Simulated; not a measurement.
**Run report: Cu$_{3}$Pt, geometry relaxation (part 1 of 2)**

The run: geometry relaxation of Cu$_{3}$Pt (P4/mmm, 4 atoms in the cell). Method and program: DFT r2SCAN, scalar-relativistic, plane waves, PAW, no spin polarisation.

The structure derives from an entry of the Crystallography Open Database. It belongs to a series of runs on one base structure; here: uniaxial strain along c, a, b and atoms relaxed: +2.0 %. Figures and captions count atoms from 1; the log counts them from 0 in places.

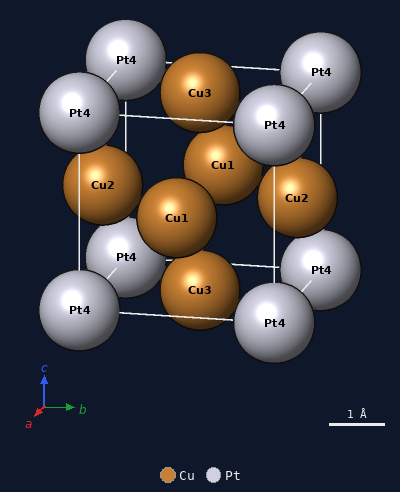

Figure 1. The starting structure (spheres-only view of the cell of the calculation, seen slightly off an axis; atoms are numbered from 1 in the order of the input). An atom can appear more than once, as a periodic image.

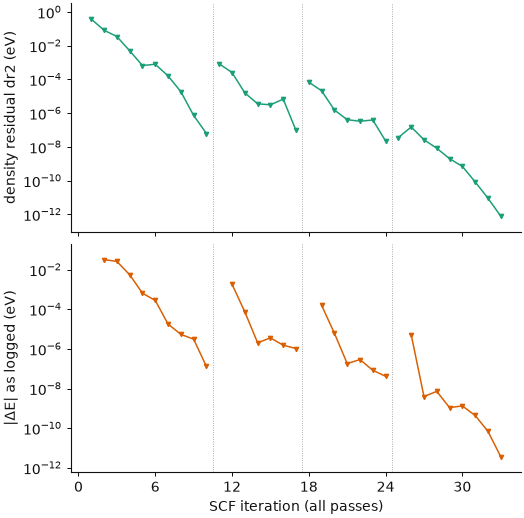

Figure 2. Convergence of the self-consistent field: density residual dr2 and size of the energy change against the SCF iteration. The dotted lines part the SCF passes of the relaxation: geometry steps, rejected trials and re-solves on a re-selected basis. The passes take 10, 7, 7 and 9 iterations.

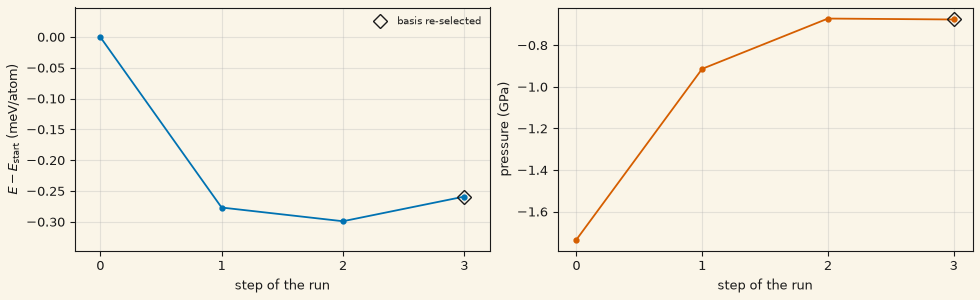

Figure 3. Progress of the relaxation, step by step (the first geometry is step 0 here and step 1 in the log). After 2 geometry steps the energy has fallen by 0.3 meV per atom. All forces vanish by symmetry, so only the cell relaxes. The pressure goes from −1.73 to −0.68 GPa. The atoms keep their places relative to the cell (all moves are under 0.005 Å). A last SCF at the same geometry on a re-selected plane-wave basis shifts the energy by +0.0 meV per atom.

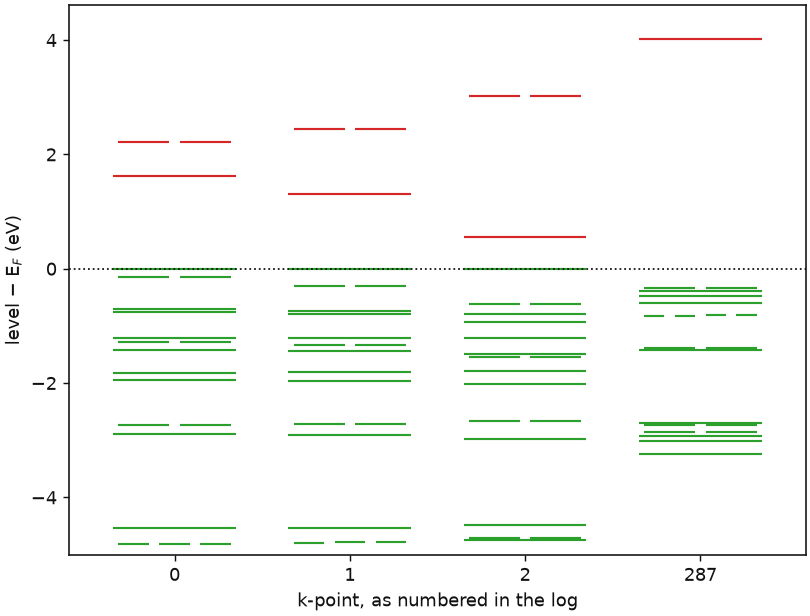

Figure 4. Kohn–Sham levels near the Fermi level (dotted) at the few k-points that the log prints; levels within 0.02 eV of each other stand side by side. The system is metallic on the full mesh.

The input that produced these results follows, with the program's output.

Input:
```yaml
crystal:
  lattice:
    - [3.6652207763, 0.0, 0.0]
    - [0.0, 3.6652207763, 0.0]
    - [0.0, 0.0, 3.7573117506]
  atoms:
    - { symbol: Cu, position: [0.0, 0.5, 0.5] }
    - { symbol: Cu, position: [0.5, 0.0, 0.5] }
    - { symbol: Cu, position: [0.5, 0.5, 0.0] }
    - { symbol: Pt, position: [0.0, 0.0, 0.0] }
basis:
  ecutwfc: 500
kpoints:
  mp_grid: { grid: [14, 14, 14] }
hamiltonian:
  xc: r2scan
scf:
  occupations: { method: gaussian, width: 0.1 }
output:
  forces: true
  stress: true
  eigenvalues: true
relax:
  adjacent_minimum: "off"
  f_tol: 0.008
  max_steps: 40
  cell: { stress_tol: 0.015, fix: [c, angles] }
```

Launch command:
```bash
dft run input.yaml --threads 1 --pin off --max-ram 2560MiB --backend cpu --events-out ev --progress --plain --runs-dir out
```

What the program printed:
```
Engine: dft, x86_64-unknown-linux-gnu
Pseudopotentials: kind: paw
Pseudopotential: Cu, paw, valence charge 19, recommended cutoff 500 eV (meta_gga), Cu.paw
Pseudopotential: Pt, paw, valence charge 18, recommended cutoff 500 eV (meta_gga), Pt.paw
Functional definition: r2SCAN
  parameter k0 = 0.174
  parameter k1 = 0.065
  parameter a1 = 4.9479
  exchange = r2scan_x(k0 = k0, k1 = k1, a1 = a1)
  correlation = r2scan_c
Crystal: 4 atoms, lattice volume = 50.475 Å³
Basis set: ecut = 500 eV, 1301 PW (Γ), exchange–correlation on 108×108×120 points (64 copies of the dense FFT grid, shifted against one another)
Bands: 45, of which v1, the nominal top of the filled ones, is band 38 counted from 1 (37 counted from 0)
Symmetry: 16 space group operations
Space group: P4/mmm (ITA 123), of the structure as read, at distance tolerance 3.7e-5 Å
k-points: 288 of 2744
Non-local potential: Cu, projectors of the file, l = 0: 3, l = 1: 2, l = 2: 3, l = 3: 1
Non-local potential: Pt, projectors of the file, l = 0: 3, l = 1: 2, l = 2: 2, l = 3: 1
PAW form: soft (Blöchl's): semilocal exchange-correlation on the pseudo side does not see the compensation charge
PAW frozen core: Cu, regenerated for the run's functional (the file was generated under x = pbe(κ = 0.804, μ = 0.2195149727645171), c = pbe(β = 0.06672455060314922))
PAW frozen core: Pt, regenerated for the run's functional (the file was generated under x = pbe(κ = 0.804, μ = 0.2195149727645171), c = pbe(β = 0.06672455060314922))
PAW one-centre angular grid: Cu, 590 points (default); XC on 160 Gauss nodes
PAW one-centre angular grid: Pt, 590 points (default); XC on 160 Gauss nodes
Initial density: superposition of atomic densities (neutral atoms: chi_scale 0, normalization atom), corrected by the library's trained network
Initial wavefunctions: pseudopotential atomic-orbital guess
Functional: x = r2scan, c = r2scan; τ floored in thin density (d = 2e-4 eV/Å³)
SCF iter   1: F=—  HF=-32431.197903 eV  |F-HF|=—  |Δ(HF+E_count)|=         —  Δρ=3.66e-2  dr2=3.79e-1  dr2_τ=1.14e-2  ethr=1.77e-3  ⟨swp⟩=5.3  Hψ=41502  notcnv=0  defer=183
preconditioner: auto → Kerker (q_TF=auto, 2.914 Å⁻¹)  [metal: Δε(μ)=0.002 eV  Ē_g=10.428 eV  σ=0.100 eV  W_gap=0.01  n_scr=18 (ndim 8)  ℏωp=34.3 eV  f_vac=0.000  D(μ)=1.14/eV (n_scr^D=6)]
SCF iter   2: F=—  HF=-32431.165614 eV  |F-HF|=—  |Δ(HF+E_count)|=   3.23e-2  Δρ=1.48e-2  dr2=8.28e-2  dr2_τ=4.90e-3  ethr=5.06e-4  ⟨swp⟩=2.0  Hψ=22282  notcnv=0  defer=584
SCF iter   3: F=—  HF=-32431.139417 eV  |F-HF|=—  |Δ(HF+E_count)|=   2.62e-2  Δρ=1.05e-2  dr2=3.52e-2  dr2_τ=1.62e-3  ethr=1.10e-4  ⟨swp⟩=2.2  Hψ=20610  notcnv=0  defer=584
SCF iter   4: F=—  HF=-32431.133876 eV  |F-HF|=—  |Δ(HF+E_count)|=   5.54e-3  Δρ=3.74e-3  dr2=5.05e-3  dr2_τ=1.38e-4  ethr=4.70e-5  ⟨swp⟩=1.0  Hψ=14609  notcnv=0  defer=582
SCF iter   5: F=—  HF=-32431.133225 eV  |F-HF|=—  |Δ(HF+E_count)|=   6.51e-4  Δρ=1.33e-3  dr2=6.70e-4  dr2_τ=1.12e-5  ethr=6.73e-6  ⟨swp⟩=2.1  Hψ=17182  notcnv=0  defer=582
SCF iter   6: F=—  HF=-32431.133505 eV  |F-HF|=—  |Δ(HF+E_count)|=   2.80e-4  Δρ=1.57e-3  dr2=7.99e-4  dr2_τ=6.61e-6  ethr=8.94e-7  ⟨swp⟩=2.0  Hψ=20906  notcnv=0  defer=582
SCF iter   7: F=—  HF=-32431.133523 eV  |F-HF|=—  |Δ(HF+E_count)|=   1.80e-5  Δρ=6.95e-4  dr2=1.63e-4  dr2_τ=3.60e-6  ethr=8.94e-7  ⟨swp⟩=1.3  Hψ=12864  notcnv=0  defer=582
SCF iter   8: F=—  HF=-32431.133528 eV  |F-HF|=—  |Δ(HF+E_count)|=   5.45e-6  Δρ=2.16e-4  dr2=1.89e-5  dr2_τ=2.87e-7  ethr=2.17e-7  ⟨swp⟩=2.1  Hψ=16206  notcnv=0  defer=582
SCF iter   9: F=—  HF=-32431.133525 eV  |F-HF|=—  |Δ(HF+E_count)|=   3.10e-6  Δρ=3.96e-5  dr2=7.37e-7  dr2_τ=9.82e-9  ethr=2.52e-8  ⟨swp⟩=2.0  Hψ=18296  notcnv=0  defer=582
SCF iter  10: F=-32431.133525 eV  HF=-32431.133525 eV  |F-HF|=1.97e-8  |Δ(HF+E_count)|=   1.30e-7  Δρ=1.17e-5  dr2=6.25e-8  dr2_τ=6.94e-10  ethr=1.33e-10  ⟨swp⟩=7.2  Hψ=58053  notcnv=0
SCF 1 converged in 10 iterations: F = -32431.133525 eV  dr2 = 6.25e-8
  greatest PAW one-centre occupation: 1.000 electrons in one spin orbital (limit 2), on the Pt atom at site 3 (counted from 0), in its partial waves of l = 0
relax step   1: F+E_penalty+E_count = -32431.13352526 eV  Δ(F+E_penalty+E_count) = +0.000e0 eV  max|allowed force component| = 1.925e-28 eV/Å  Δτ_max = 0.0000 Å  P = -1.735 GPa  Ω = 50.475 Å³  fix = [c, alpha, beta, gamma]  reactions: c -2.916 GPa  (10 SCF iters, dr2 threshold 1.00e-7 eV, accepted)
Crystal: 4 atoms, lattice volume = 50.252 Å³
Basis set: ecut = 500 eV, 1293 PW (Γ), exchange–correlation on 108×108×120 points (64 copies of the dense FFT grid, shifted against one another)
Initial density: handed on by an earlier stage of this run
Initial wavefunctions: those handed on with the density
iter 1 solved again at ethr=1.26e-6 eV; its pass at ethr=3.10e-3 eV (dr2=9.46e-4 eV) is discarded
SCF iter   1: F=—  HF=-32431.132853 eV  |F-HF|=—  |Δ(HF+E_count)|=         —  Δρ=1.57e-3  dr2=8.47e-4  dr2_τ=1.54e-3  ethr=1.26e-6  ⟨swp⟩=2.5  Hψ=50920  notcnv=0
preconditioner: auto → Kerker (q_TF=auto, 2.917 Å⁻¹)  [metal: Δε(μ)=0.000 eV  Ē_g=10.312 eV  σ=0.100 eV  W_gap=0.00  n_scr=18 (ndim 8)  ℏωp=34.3 eV  f_vac=0.000  D(μ)=1.35/eV (n_scr^D=6)]
SCF iter   2: F=—  HF=-32431.134700 eV  |F-HF|=—  |Δ(HF+E_count)|=   1.85e-3  Δρ=1.04e-3  dr2=2.59e-4  dr2_τ=1.52e-5  ethr=1.13e-6  ⟨swp⟩=2.0  Hψ=21228  notcnv=0
SCF iter   3: F=—  HF=-32431.134626 eV  |F-HF|=—  |Δ(HF+E_count)|=   7.39e-5  Δρ=2.05e-4  dr2=1.60e-5  dr2_τ=5.41e-6  ethr=3.45e-7  ⟨swp⟩=2.0  Hψ=18728  notcnv=0
SCF iter   4: F=—  HF=-32431.134628 eV  |F-HF|=—  |Δ(HF+E_count)|=   2.04e-6  Δρ=1.11e-4  dr2=3.62e-6  dr2_τ=2.64e-7  ethr=2.13e-8  ⟨swp⟩=1.0  Hψ=12970  notcnv=0
SCF iter   5: F=—  HF=-32431.134632 eV  |F-HF|=—  |Δ(HF+E_count)|=   3.63e-6  Δρ=9.84e-5  dr2=3.14e-6  dr2_τ=3.89e-8  ethr=4.83e-9  ⟨swp⟩=2.0  Hψ=23204  notcnv=0
SCF iter   6: F=—  HF=-32431.134633 eV  |F-HF|=—  |Δ(HF+E_count)|=   1.54e-6  Δρ=1.47e-4  dr2=6.84e-6  dr2_τ=5.48e-8  ethr=4.19e-9  ⟨swp⟩=2.0  Hψ=23186  notcnv=0  recentre
SCF iter   7: F=-32431.134632 eV  HF=-32431.134632 eV  |F-HF|=1.54e-8  |Δ(HF+E_count)|=   1.05e-6  Δρ=1.62e-5  dr2=9.48e-8  dr2_τ=9.89e-9  ethr=5.33e-10  ⟨swp⟩=2.9  Hψ=46213  notcnv=0
SCF 2 converged in 7 iterations: F = -32431.134632 eV  dr2 = 9.48e-8
relax step   2: F+E_penalty+E_count = -32431.13463209 eV  Δ(F+E_penalty+E_count) = -1.107e-3 eV  max|allowed force component| = 1.144e-29 eV/Å  Δτ_max = 0.0000 Å  P = -0.913 GPa  Ω = 50.252 Å³  energy of the carried Pulay correction = +1.276e-4 eV  fix = [c, alpha, beta, gamma]  reactions: c -2.224 GPa  (7 SCF iters, dr2 threshold 4.00e-7 eV, accepted)
Crystal: 4 atoms, lattice volume = 50.187 Å³
iter 1 solved again at ethr=1.03e-7 eV; its pass at ethr=3.10e-3 eV (dr2=7.73e-5 eV) is discarded
SCF iter   1: F=—  HF=-32431.134569 eV  |F-HF|=—  |Δ(HF+E_count)|=         —  Δρ=4.49e-4  dr2=6.92e-5  dr2_τ=1.32e-4  ethr=1.03e-7  ⟨swp⟩=2.6  Hψ=49885  notcnv=0
preconditioner: auto → Kerker (q_TF=auto, 2.917 Å⁻¹)  [metal: Δε(μ)=0.002 eV  Ē_g=10.328 eV  σ=0.100 eV  W_gap=0.01  n_scr=18 (ndim 8)  ℏωp=34.4 eV  f_vac=0.000  D(μ)=1.34/eV (n_scr^D=6)]
SCF iter   2: F=—  HF=-32431.134727 eV  |F-HF|=—  |Δ(HF+E_count)|=   1.58e-4  Δρ=2.98e-4  dr2=2.14e-5  dr2_τ=1.27e-6  ethr=9.23e-8  ⟨swp⟩=2.0  Hψ=21259  notcnv=0
SCF iter   3: F=—  HF=-32431.134720 eV  |F-HF|=—  |Δ(HF+E_count)|=   6.20e-6  Δρ=6.38e-5  dr2=1.55e-6  dr2_τ=4.60e-7  ethr=2.86e-8  ⟨swp⟩=2.0  Hψ=18727  notcnv=0
SCF iter   4: F=—  HF=-32431.134721 eV  |F-HF|=—  |Δ(HF+E_count)|=   1.83e-7  Δρ=3.45e-5  dr2=4.13e-7  dr2_τ=2.67e-8  ethr=2.07e-9  ⟨swp⟩=1.0  Hψ=12967  notcnv=0
SCF iter   5: F=—  HF=-32431.134721 eV  |F-HF|=—  |Δ(HF+E_count)|=   2.90e-7  Δρ=2.98e-5  dr2=3.34e-7  dr2_τ=3.97e-9  ethr=2.22e-10  ⟨swp⟩=5.0  Hψ=51559  notcnv=0
SCF iter   6: F=—  HF=-32431.134721 eV  |F-HF|=—  |Δ(HF+E_count)|=   8.36e-8  Δρ=3.46e-5  dr2=3.96e-7  dr2_τ=3.26e-9  ethr=4.45e-10  ⟨swp⟩=2.0  Hψ=19106  notcnv=0
SCF iter   7: F=-32431.134721 eV  HF=-32431.134721 eV  |F-HF|=1.50e-8  |Δ(HF+E_count)|=   4.15e-8  Δρ=7.82e-6  dr2=2.28e-8  dr2_τ=8.96e-10  ethr=2.22e-10  ⟨swp⟩=2.8  Hψ=43143  notcnv=0
SCF 3 converged in 7 iterations: F = -32431.134721 eV  dr2 = 2.28e-8
```

Cost: the r2SCAN cell relaxation behind this (4 atoms in its input) needed 2.8 min (wall time) on one thread of virtual AMD Turin (Zen 5), with a peak memory of 0.95 GiB. The host was shared with other jobs. The program was a development build.
